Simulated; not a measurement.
# YTiSi: where the electrons are, part 2 of 2

Aim: see in YTiSi how the density differs from that of free atoms, which states sit where, how charge passes between sublattices and how compression changes the bonding charge. The geometry is as listed and is not relaxed.

DFT PBEsol, scalar-relativistic, plane waves, PAW. The steps go on from the part before.

## (7) The cell at 90 % of its volume

Fractional coordinates and the k mesh are kept.

input.yaml reads:

```yaml
crystal:
  lattice:
    - [3.8793810302, 0.0, 0.0]
    - [0.0, 3.8793810302, 0.0]
    - [0.0, 0.0, 7.4219400627]
  atoms:
    - { symbol: "Y", position: [0.0, 0.5, 0.34947918], spin: -0.08 }
    - { symbol: "Y", position: [0.5, 0.0, 0.65052082], spin: -0.08 }
    - { symbol: Ti, position: [0.0, 0.0, 0.0], spin: 0.27 }
    - { symbol: Ti, position: [0.5, 0.5, 0.0], spin: 0.27 }
    - { symbol: Si, position: [0.0, 0.5, 0.76544462], spin: 0.01 }
    - { symbol: Si, position: [0.5, 0.0, 0.23455538], spin: 0.01 }
magnetization:
  spin_polarized: true
basis:
  ecutwfc: 420
  fft_grid_basis: typed
kpoints:
  mp_grid: { grid: [8, 8, 6] }
hamiltonian:
  xc: pbesol
  pseudopotentials: { kind: paw }
scf:
  occupations: { method: gaussian, width: 0.05 }
output:
  forces: true
  stress: true
  eigenvalues: true
  bader: true
  write_density: true
  volumetric_format: npy
  populations: true
  elf: true
```

Started as:

```sh
> dft run input.yaml --threads 2 --pin off --max-ram 4096MiB --backend cpu --events-out ev --progress --plain --runs-dir out
```

Log:

```text
Warning: RAYON_NUM_THREADS=2 ignored (pool sized by the plan → 2); use --threads N
Engine: dft, x86_64-unknown-linux-gnu
Pseudopotentials: kind: paw
Pseudopotential: Y, paw, valence charge 11, recommended cutoff 420 eV (normal), Y.paw
Pseudopotential: Ti, paw, valence charge 12, recommended cutoff 420 eV (normal), Ti.paw
Pseudopotential: Si, paw, valence charge 4, recommended cutoff 420 eV (normal), Si.paw
Functional definition: PBEsol
  exchange = pbesol_x
  correlation = pbesol_c
Crystal: 6 atoms, lattice volume = 111.697 Å³
Basis set: ecut = 420 eV, 2169 PW (Γ), exchange–correlation on 54×54×100 points (8 copies of the dense FFT grid, shifted against one another)
Bands: 34, of which v1, the nominal top of the filled ones, is band 27 counted from 1 (26 counted from 0)
Symmetry: 16 space group operations
Space group: P4/nmm (ITA 129), of the structure as read, at distance tolerance 4.8e-5 Å
Magnetic group: BNS 129.411 (UNI 1071), of the structure as read, at distance tolerance 4.8e-5 Å
k-points: 60 of 384
Non-local potential: Y, projectors of the file, l = 0: 3, l = 1: 2, l = 2: 2, l = 3: 1
Non-local potential: Ti, projectors of the file, l = 0: 3, l = 1: 2, l = 2: 3, l = 3: 1
Non-local potential: Si, projectors of the file, l = 0: 2, l = 1: 2, l = 2: 2
PAW form: soft (Blöchl's): semilocal exchange-correlation on the pseudo side does not see the compensation charge
PAW frozen core: Y, regenerated for the run's functional, and the local potential with it (the file was generated under x = pbe(κ = 0.804, μ = 0.2195149727645171), c = pbe(β = 0.06672455060314922))
PAW frozen core: Ti, regenerated for the run's functional, and the local potential with it (the file was generated under x = pbe(κ = 0.804, μ = 0.2195149727645171), c = pbe(β = 0.06672455060314922))
PAW frozen core: Si, regenerated for the run's functional, and the local potential with it (the file was generated under x = pbe(κ = 0.804, μ = 0.2195149727645171), c = pbe(β = 0.06672455060314922))
PAW one-centre angular grid: Y, 590 points (default); XC on 64 Gauss nodes
PAW one-centre angular grid: Ti, 590 points (default); XC on 64 Gauss nodes
PAW one-centre angular grid: Si, 110 points (default); XC on 64 Gauss nodes
Initial density: superposition of atomic densities (chi_scale 0.1, normalization cell)
Starting moments: Σ|m| = 0.72 μB on 6 of 6 sites
Initial wavefunctions: pseudopotential atomic-orbital guess
Functional: x = pbesol(κ = 0.804, μ = 0.12345679012345678), c = pbesol(β = 0.046)
SCF iter   1: F=—  HF=-13779.664624 eV  |F-HF|=—  |Δ(HF+E_count)|=         —  Δρ=2.13e-2 (↑2.13e-2 ↓1.77e-2)  dr2=6.27e0  dr2_m=4.13e-2  M=0.068 μB ∫|m|=0.214 μB  β_m=0.30  ethr=3.10e-3  ⟨swp⟩=6.1  Hψ=17847  notcnv=0  defer=2
Mixer restart at iter 1: flushing history
preconditioner: auto → Kerker (q_TF=auto, 2.417 Å⁻¹)  [metal: Δε(μ)=0.006 eV  Ē_g=4.606 eV  σ=0.050 eV  W_gap=0.07  n_scr=28 (ndim 8)  ℏωp=16.5 eV  f_vac=0.000  D(μ)=7.20/eV (n_scr^D=68)]
spin=Collinear: Kerker preconditioning applied to the charge; magnetization (m = ρ↑ − ρ↓) channel mixes plain (no charge-response kernel on spin).
SCF iter   2: F=—  HF=-13782.397066 eV  |F-HF|=—  |Δ(HF+E_count)|=    2.73e0  Δρ=1.57e-2 (↑1.57e-2 ↓1.48e-2)  dr2=5.25e0  dr2_m=2.32e-2  M=0.055 μB ∫|m|=0.185 μB  β_m=0.65  ethr=3.10e-3  ⟨swp⟩=2.0  Hψ=5552  notcnv=0  defer=233
SCF iter   3: F=—  HF=-13784.520468 eV  |F-HF|=—  |Δ(HF+E_count)|=    2.12e0  Δρ=6.29e-3 (↑6.05e-3 ↓6.29e-3)  dr2=1.95e-1  dr2_m=1.01e-4  M=0.027 μB ∫|m|=0.093 μB  β_m=0.61  ethr=3.10e-3  ⟨swp⟩=3.0  Hψ=6794  notcnv=0  defer=239
SCF iter   4: F=—  HF=-13784.664264 eV  |F-HF|=—  |Δ(HF+E_count)|=   1.44e-1  Δρ=4.75e-3 (↑4.06e-3 ↓4.75e-3)  dr2=3.32e-1  dr2_m=3.66e-4  M=0.015 μB ∫|m|=0.082 μB  β_m=0.80  ethr=3.62e-4  ⟨swp⟩=3.1  Hψ=8645  notcnv=0  defer=225
SCF iter   5: F=—  HF=-13785.017654 eV  |F-HF|=—  |Δ(HF+E_count)|=   3.53e-1  Δρ=1.11e-3 (↑1.04e-3 ↓1.11e-3)  dr2=1.35e-2  dr2_m=1.22e-5  M=0.024 μB ∫|m|=0.107 μB  β_m=0.90  ethr=3.62e-4  ⟨swp⟩=3.0  Hψ=6230  notcnv=0  defer=223
SCF iter   6: F=—  HF=-13785.017790 eV  |F-HF|=—  |Δ(HF+E_count)|=   1.36e-4  Δρ=4.57e-4 (↑4.57e-4 ↓2.73e-4)  dr2=1.41e-3  dr2_m=1.46e-5  M=0.028 μB ∫|m|=0.122 μB  β_m=0.95  ethr=2.50e-5  ⟨swp⟩=2.1  Hψ=5716  notcnv=0  defer=216
SCF iter   7: F=—  HF=-13785.018148 eV  |F-HF|=—  |Δ(HF+E_count)|=   3.58e-4  Δρ=3.63e-4 (↑3.63e-4 ↓7.34e-5)  dr2=9.54e-4  dr2_m=3.29e-5  M=0.034 μB ∫|m|=0.141 μB  β_m=0.98  ethr=2.61e-6  ⟨swp⟩=2.0  Hψ=5024  notcnv=0  defer=216
SCF iter   8: F=—  HF=-13785.018191 eV  |F-HF|=—  |Δ(HF+E_count)|=   4.30e-5  Δρ=2.25e-4 (↑2.25e-4 ↓2.20e-4)  dr2=2.02e-5  dr2_m=4.91e-5  M=0.043 μB ∫|m|=0.168 μB  β_m=0.99  ethr=1.77e-6  ⟨swp⟩=1.7  Hψ=4507  notcnv=0  defer=216
SCF iter   9: F=—  HF=-13785.018296 eV  |F-HF|=—  |Δ(HF+E_count)|=         —  Δρ=3.63e-4 (↑3.63e-4 ↓1.86e-4)  dr2=2.10e-4  dr2_m=7.62e-5  M=0.056 μB ∫|m|=0.211 μB  β_m=0.99  ethr=3.75e-8  ⟨swp⟩=2.3  Hψ=7460  notcnv=0  defer=216
Mixer restart at iter 9: flushing history
SCF iter  10: F=—  HF=-13785.018374 eV  |F-HF|=—  |Δ(HF+E_count)|=   7.76e-5  Δρ=3.63e-4 (↑2.67e-4 ↓3.63e-4)  dr2=2.27e-5  dr2_m=9.80e-5  M=0.066 μB ∫|m|=0.243 μB  β_m=0.94  ethr=3.75e-8  ⟨swp⟩=2.5  Hψ=7525  notcnv=0  defer=216
SCF iter  11: F=—  HF=-13785.018512 eV  |F-HF|=—  |Δ(HF+E_count)|=         —  Δρ=3.70e-4 (↑3.70e-4 ↓3.47e-4)  dr2=4.22e-6  dr2_m=1.30e-4  M=0.076 μB ∫|m|=0.277 μB  β_m=0.99  ethr=3.75e-8  ⟨swp⟩=2.1  Hψ=7392  notcnv=0  defer=216
Mixer restart at iter 11: flushing history
SCF iter  12: F=—  HF=-13785.018682 eV  |F-HF|=—  |Δ(HF+E_count)|=         —  Δρ=4.28e-4 (↑3.96e-4 ↓4.28e-4)  dr2=3.95e-6  dr2_m=1.73e-4  M=0.088 μB ∫|m|=0.321 μB  β_m=0.99  ethr=7.82e-9  ⟨swp⟩=3.0  Hψ=8125  notcnv=0  defer=216
Mixer restart at iter 12: flushing history
SCF iter  13: F=—  HF=-13785.018911 eV  |F-HF|=—  |Δ(HF+E_count)|=         —  Δρ=4.98e-4 (↑4.98e-4 ↓4.57e-4)  dr2=3.34e-6  dr2_m=2.33e-4  M=0.103 μB ∫|m|=0.371 μB  β_m=0.99  ethr=7.31e-9  ⟨swp⟩=3.0  Hψ=8310  notcnv=0  defer=216
Mixer restart at iter 13: flushing history
SCF iter  14: F=—  HF=-13785.019211 eV  |F-HF|=—  |Δ(HF+E_count)|=         —  Δρ=5.50e-4 (↑5.31e-4 ↓5.50e-4)  dr2=1.30e-6  dr2_m=2.99e-4  M=0.120 μB ∫|m|=0.428 μB  β_m=0.99  ethr=6.19e-9  ⟨swp⟩=3.0  Hψ=8518  notcnv=0  defer=216
Mixer restart at iter 14: flushing history
SCF iter  15: F=—  HF=-13785.019589 eV  |F-HF|=—  |Δ(HF+E_count)|=         —  Δρ=6.05e-4 (↑6.05e-4 ↓5.88e-4)  dr2=1.48e-6  dr2_m=3.64e-4  M=0.137 μB ∫|m|=0.491 μB  β_m=0.99  ethr=2.41e-9  ⟨swp⟩=3.3  Hψ=8857  notcnv=0  defer=217
Mixer restart at iter 15: flushing history
SCF iter  16: F=—  HF=-13785.020031 eV  |F-HF|=—  |Δ(HF+E_count)|=   4.42e-4  Δρ=6.50e-4 (↑6.01e-4 ↓6.50e-4)  dr2=1.63e-5  dr2_m=4.01e-4  M=0.154 μB ∫|m|=0.558 μB  β_m=0.99  ethr=2.41e-9  ⟨swp⟩=3.3  Hψ=8824  notcnv=0  defer=217
SCF iter  17: F=-13785.020575 eV  HF=-13785.020496 eV  |F-HF|=7.96e-5  |Δ(HF+E_count)|=   4.65e-4  Δρ=6.92e-4 (↑6.92e-4 ↓5.79e-4)  dr2=2.66e-5  dr2_m=4.10e-4  M=0.167 μB ∫|m|=0.625 μB  β_m=0.52  ethr=2.41e-9  ⟨swp⟩=3.9  Hψ=10270  notcnv=0  defer=218
SCF iter  18: F=-13785.021050 eV  HF=-13785.020952 eV  |F-HF|=9.77e-5  |Δ(HF+E_count)|=   4.56e-4  Δρ=6.17e-4 (↑6.17e-4 ↓5.59e-4)  dr2=9.26e-6  dr2_m=3.53e-4  M=0.177 μB ∫|m|=0.688 μB  β_m=0.11  ethr=2.41e-9  ⟨swp⟩=3.5  Hψ=9018  notcnv=0  defer=218
SCF iter  19: F=-13785.021807 eV  HF=-13785.021773 eV  |F-HF|=3.32e-5  |Δ(HF+E_count)|=   8.22e-4  Δρ=4.62e-4 (↑4.21e-4 ↓4.62e-4)  dr2=6.15e-5  dr2_m=1.92e-4  M=0.186 μB ∫|m|=0.802 μB  β_m=0.84  ethr=2.41e-9  ⟨swp⟩=4.0  Hψ=11592  notcnv=0  defer=216
SCF iter  20: F=-13785.022575 eV  HF=-13785.022572 eV  |F-HF|=2.75e-6  |Δ(HF+E_count)|=   7.99e-4  Δρ=4.16e-4 (↑4.16e-4 ↓3.18e-4)  dr2=2.08e-5  dr2_m=1.32e-4  M=0.208 μB ∫|m|=1.001 μB  β_m=0.86  ethr=2.41e-9  ⟨swp⟩=4.5  Hψ=12062  notcnv=0  defer=217
SCF iter  21: F=-13785.022054 eV  HF=-13785.022000 eV  |F-HF|=5.45e-5  |Δ(HF+E_count)|=   5.72e-4  Δρ=4.51e-4 (↑4.51e-4 ↓4.41e-4)  dr2=9.27e-7  dr2_m=2.04e-4  M=0.185 μB ∫|m|=0.834 μB  β_m=0.86  ethr=2.41e-9  ⟨swp⟩=4.2  Hψ=12161  notcnv=0  defer=213  recentre
SCF iter  22: F=-13785.022491 eV  HF=-13785.022484 eV  |F-HF|=7.60e-6  |Δ(HF+E_count)|=   4.84e-4  Δρ=3.23e-4 (↑3.23e-4 ↓2.94e-4)  dr2=1.04e-5  dr2_m=9.60e-5  M=0.199 μB ∫|m|=1.075 μB  β_m=0.86  ethr=1.72e-9  ⟨swp⟩=5.0  Hψ=12828  notcnv=0  defer=213  recentre
SCF iter  23: F=-13785.022607 eV  HF=-13785.022606 eV  |F-HF|=1.56e-6  |Δ(HF+E_count)|=   1.22e-4  Δρ=5.52e-5 (↑4.95e-5 ↓5.52e-5)  dr2=6.31e-7  dr2_m=2.78e-6  M=0.192 μB ∫|m|=0.988 μB  β_m=0.87  ethr=1.72e-9  ⟨swp⟩=4.0  Hψ=11294  notcnv=0  defer=211
SCF iter  24: F=-13785.022616 eV  HF=-13785.022616 eV  |F-HF|=1.36e-7  |Δ(HF+E_count)|=   1.02e-5  Δρ=1.41e-5 (↑5.86e-6 ↓1.41e-5)  dr2=2.45e-7  dr2_m=7.85e-8  M=0.192 μB ∫|m|=1.008 μB  β_m=0.73  ethr=1.17e-9  ⟨swp⟩=3.2  Hψ=8703  notcnv=0  defer=211
SCF iter  25: F=-13785.022616 eV  HF=-13785.022616 eV  |F-HF|=9.17e-9  |Δ(HF+E_count)|=   1.15e-7  Δρ=3.42e-6 (↑2.42e-6 ↓3.42e-6)  dr2=2.09e-8  dr2_m=6.98e-9  M=0.192 μB ∫|m|=1.006 μB  β_m=0.86  ethr=4.54e-10  ⟨swp⟩=2.1  Hψ=6891  notcnv=0  defer=211
SCF iter  26: F=-13785.022616 eV  HF=-13785.022616 eV  |F-HF|=1.16e-9  |Δ(HF+E_count)|=   8.25e-9  Δρ=7.94e-7 (↑7.94e-7 ↓6.94e-7)  dr2=3.67e-10  dr2_m=5.08e-10  M=0.192 μB ∫|m|=1.006 μB  β_m=0.93  ethr=3.87e-11  ⟨swp⟩=2.3  Hψ=6225  notcnv=0  defer=211
SCF iter  27: F=-13785.022616 eV  HF=-13785.022616 eV  |F-HF|=1.69e-10  |Δ(HF+E_count)|=   3.99e-9  Δρ=1.78e-7 (↑1.18e-7 ↓1.78e-7)  dr2=1.97e-10  dr2_m=9.35e-12  M=0.192 μB ∫|m|=1.006 μB  ethr=1.00e-12  ⟨swp⟩=6.8  Hψ=15898  notcnv=0
SCF 1 converged in 27 iterations: F = -13785.022616 eV  dr2 = 1.97e-10
at 3 of the mixer's solves, the last at iteration 19, it left a direction of its history that read negative out of its fit and stepped the other way along it
SCF converged after 27 iterations
Magnetization: 0.1920 μB (27.0960 up, 26.9040 down)
Absolute magnetization: 1.0064 μB (∫|ρ↑−ρ↓|, with the PAW one-centre terms)
Spin contamination: 0.2813 ħ² per cell (⟨S²⟩ above its minimum at these occupations)
Per-site moments (μB) at R_I (Å): [(-0.07475555411645053, 1.184983716332935), (-0.07475555411645016, 1.184983716332935), (0.21826308584708737, 1.0751129244977564), (0.21826308584708723, 1.0751129244977564), (0.007121929444923894, 1.0751129244977564), (0.007121929444923786, 1.0751129244977564)]
Free energy (F): -13785.022616 eV
Harris-Foulkes:  -13785.022616 eV  (|F-HF|=1.69e-10)
Internal energy: -13785.017056 eV  (E = F + TS)
E sigma→0 (E₀):  -13785.019836 eV
Entropy (-TS):   -0.005560 eV (-0.927 meV/atom)
Fermi energy:    12.020027 eV
--- Per-component energies (eV) ---
  E_band       = -451.263584
  E_kinetic    = 1251.391847
  E_local      = -3400.506071  (includes V_loc(G=0)·N_el)
  E_nonlocal   = 175.054501
  E_hartree    = 1361.442434
  E_xc         = -654.147502
  E_vxc        = -743.478659  (∫ρ·V_xc dr)
  E_paw        = -8590.949994  (= ΣΔE_a)
  E_vpaw       = -456.611056  (= ΣTr[D̂ρ^β])
  E_aug_tail   = 0.000277  (compensation charges beyond the density's cutoff)
  E_ewald      = -3927.941983
  E_core_change = 0.639435  (= ΣΔE_core)
  E_smearing   = -0.005560  (= −TS)
  E_closure    = 0.000000  (closes the sum)
  Σ components = -13785.022616   (vs F -13785.022616, Δ=0.00e0)
--- Forces (eV/Å), atoms counted from 1 ---
  atom   1  Y      0.00000000     0.00000000    -0.05276626
  atom   2  Y      0.00000000     0.00000000     0.05276626
  atom   3  Ti     0.00000000     0.00000000     0.00000000
  atom   4  Ti     0.00000000     0.00000000    -0.00000000
  atom   5  Si     0.00000000     0.00000000    -0.38662827
  atom   6  Si     0.00000000     0.00000000     0.38662827
  max |Σ_I F_I| component: 5.55e-17 eV/Å
--- Stress (GPa, compression-positive) ---
        8.596513       0.000000       0.000000
        0.000000       8.596513       0.000000
        0.000000       0.000000       7.006023
  P = ⅓ Tr σ = 8.0663 GPa (80.663 kbar)
--- Band table (eV; the first three rows and the last of 120) ---
  k-point 0 ↑: bands = ["-44.1771", "-44.0125", "-29.5603", "-29.5053", "-20.7624", "-20.7624", "-20.6059", "-20.4453", "-20.2205", "-20.2205", "-9.7624", "-9.6773", "-9.6773", "-9.5267", "-9.5148", "-9.5148", "3.1329", "4.4149", "7.8007", "9.2315", "10.1943", "10.1943", "10.8541", "10.9935", "11.1330", "11.8542", "12.1580", "12.1580", "12.8502", "13.9360", "13.9360", "14.5311", "14.8404", "14.9229"]
  k-point 1 ↑: bands = ["-44.1771", "-44.0125", "-29.5605", "-29.5052", "-20.7624", "-20.7624", "-20.6059", "-20.4454", "-20.2205", "-20.2205", "-9.7599", "-9.6776", "-9.6776", "-9.5297", "-9.5145", "-9.5145", "3.2013", "4.3286", "7.8239", "9.0898", "10.2129", "10.2129", "10.9301", "10.9952", "11.2287", "11.9561", "12.0989", "12.0989", "12.5647", "13.9905", "13.9905", "14.8469", "14.8769", "14.9894"]
  k-point 2 ↑: bands = ["-44.1771", "-44.0125", "-29.5607", "-29.5049", "-20.7624", "-20.7624", "-20.6059", "-20.4454", "-20.2205", "-20.2205", "-9.7545", "-9.6782", "-9.6782", "-9.5359", "-9.5138", "-9.5138", "3.3837", "4.1091", "7.9169", "8.7774", "10.2526", "10.2526", "10.9988", "11.1506", "11.4816", "11.9827", "11.9827", "12.0526", "12.0726", "14.1600", "14.1600", "14.7974", "14.8121", "14.8121"]
  k-point 59 ↓: bands = ["-43.8895", "-43.8895", "-29.5624", "-29.5624", "-20.6343", "-20.6343", "-20.3434", "-20.3434", "-19.9464", "-19.9464", "-9.9373", "-9.9373", "-9.6920", "-9.6920", "-9.6688", "-9.6688", "4.9565", "4.9565", "8.6891", "8.6891", "10.0995", "10.0995", "10.3900", "10.3900", "11.3691", "11.3691", "11.9758", "11.9758", "12.0603", "12.0603", "14.0554", "14.0554", "14.8544", "14.8544"]
--- Löwdin populations: 6 sites ---
  site symbol       q [e]    m [muB]
     0      Y     10.7672    -0.2020
     1      Y     10.7672    -0.2020
     2     Ti     11.5315     0.2905
     3     Ti     11.5315     0.2905
     4     Si      4.5208     0.0102
     5     Si      4.5208     0.0102
  spilling = 0.006682 (of n_electrons = 54.000000)
--- Bader charges: 6 sites ---
  site symbol  charge [e]  shift [e]    m [muB]
     0      Y      1.3132     0.0000    -0.1407
     1      Y      1.3131     0.0000    -0.1407
     2     Ti      0.7219     0.0042     0.2652
     3     Ti      0.7218     0.0042     0.2652
     4     Si     -2.0350     0.0042    -0.0285
     5     Si     -2.0350     0.0042    -0.0285
  estimated error of the sums over rays = 5.8e-4 e
```

It took 71 s on 2 threads of Intel Xeon at 2.70GHz, shared host; peak memory 0.68 GiB.

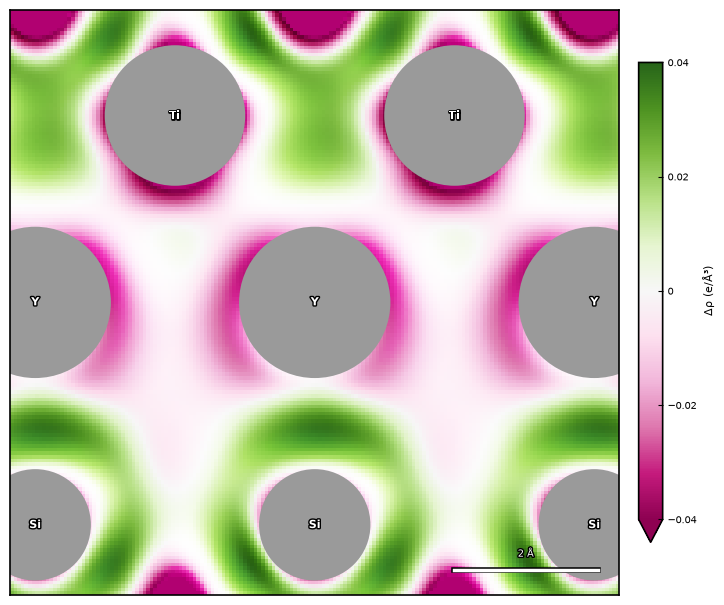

Deformation density (self-consistent density less superposed neutral spherical atoms): a map on the (010) plane of the conventional cell, with grey discs over the atomic cores.

*What does the deformation density say about the bonding?*

Si–Ti (2.61 Å): Δρ is +0.03 e/Å³ at the midpoint.
Ti–Ti (2.74 Å): Δρ is +0.01 e/Å³ at the midpoint.
Si–Y (2.87 Å): Δρ is +0.02 e/Å³ at the midpoint, with little build-up between the atoms.
Outside the cores the largest gain is 0.05 e/Å³, 1.2 Å from a Si nucleus, and the largest loss 0.04 e/Å³, at the edge of the Ti core regions.
The rearranged charge, half the integral of |Δρ|, is about 0.17 e an atom.
Bader charges: Y +1.31, Ti +0.72 and Si −2.04 e.

## (8) Summary of results

The summary covers parts 1 to 2.

| quantity | value |
| --- | --- |
| gap on the mesh | none (metal) |
| pressure | -3.6 GPa |
| Bader charges | Y +1.37, Ti +0.72, Si -2.09 e |
| moment | 0.29 μB/cell |
| the states at the Fermi level | Ti 3d (50 %), Y 4d (40 %) and Si 3p (10 %) |
| at 90 % volume | 8.1 GPa, gap none (metal), Bader Y +1.31, Ti +0.72, Si -2.04 e |

**Reading.** Si–Ti goes from 2.70 to 2.61 Å with the volume, and the deformation density at its midpoint stays at +0.03 e/Å³.
